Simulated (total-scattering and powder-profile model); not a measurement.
# G(r) of Cs₂NaCrCl₆ with X-rays and with neutrons

Cs₂NaCrCl₆, cubic, space group Fm3̄m (No. 225), a = 10.471 Å (computed by DFT). Both functions were computed from this structure, cut at Q = 25 Å⁻¹.

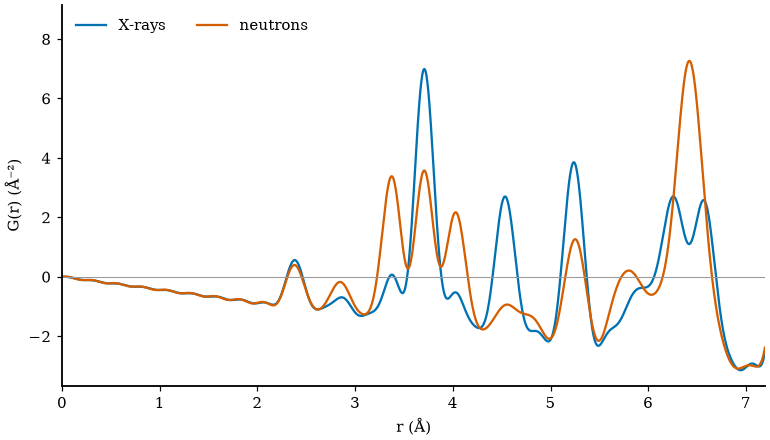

Every pair of atoms contributes at the same distance to both curves, but not with the same weight, since it counts by the product of what both atoms scatter. Cs–Cs pairs, nearest at 5.24 Å, have a weight of 4.96 with X-rays and 0.51 with neutrons (1 would be a pair of average scatterers). X-rays weigh atoms by their electrons (Cs 55, Cr 24, Cl 17 and Na 11), neutrons by nuclear scattering lengths (Cs 5.4 fm, Cr 3.6 fm, Cl 9.6 fm and Na 3.6 fm). Whether Cs₂NaCrCl₆ takes this structure at room conditions isn't tested here.
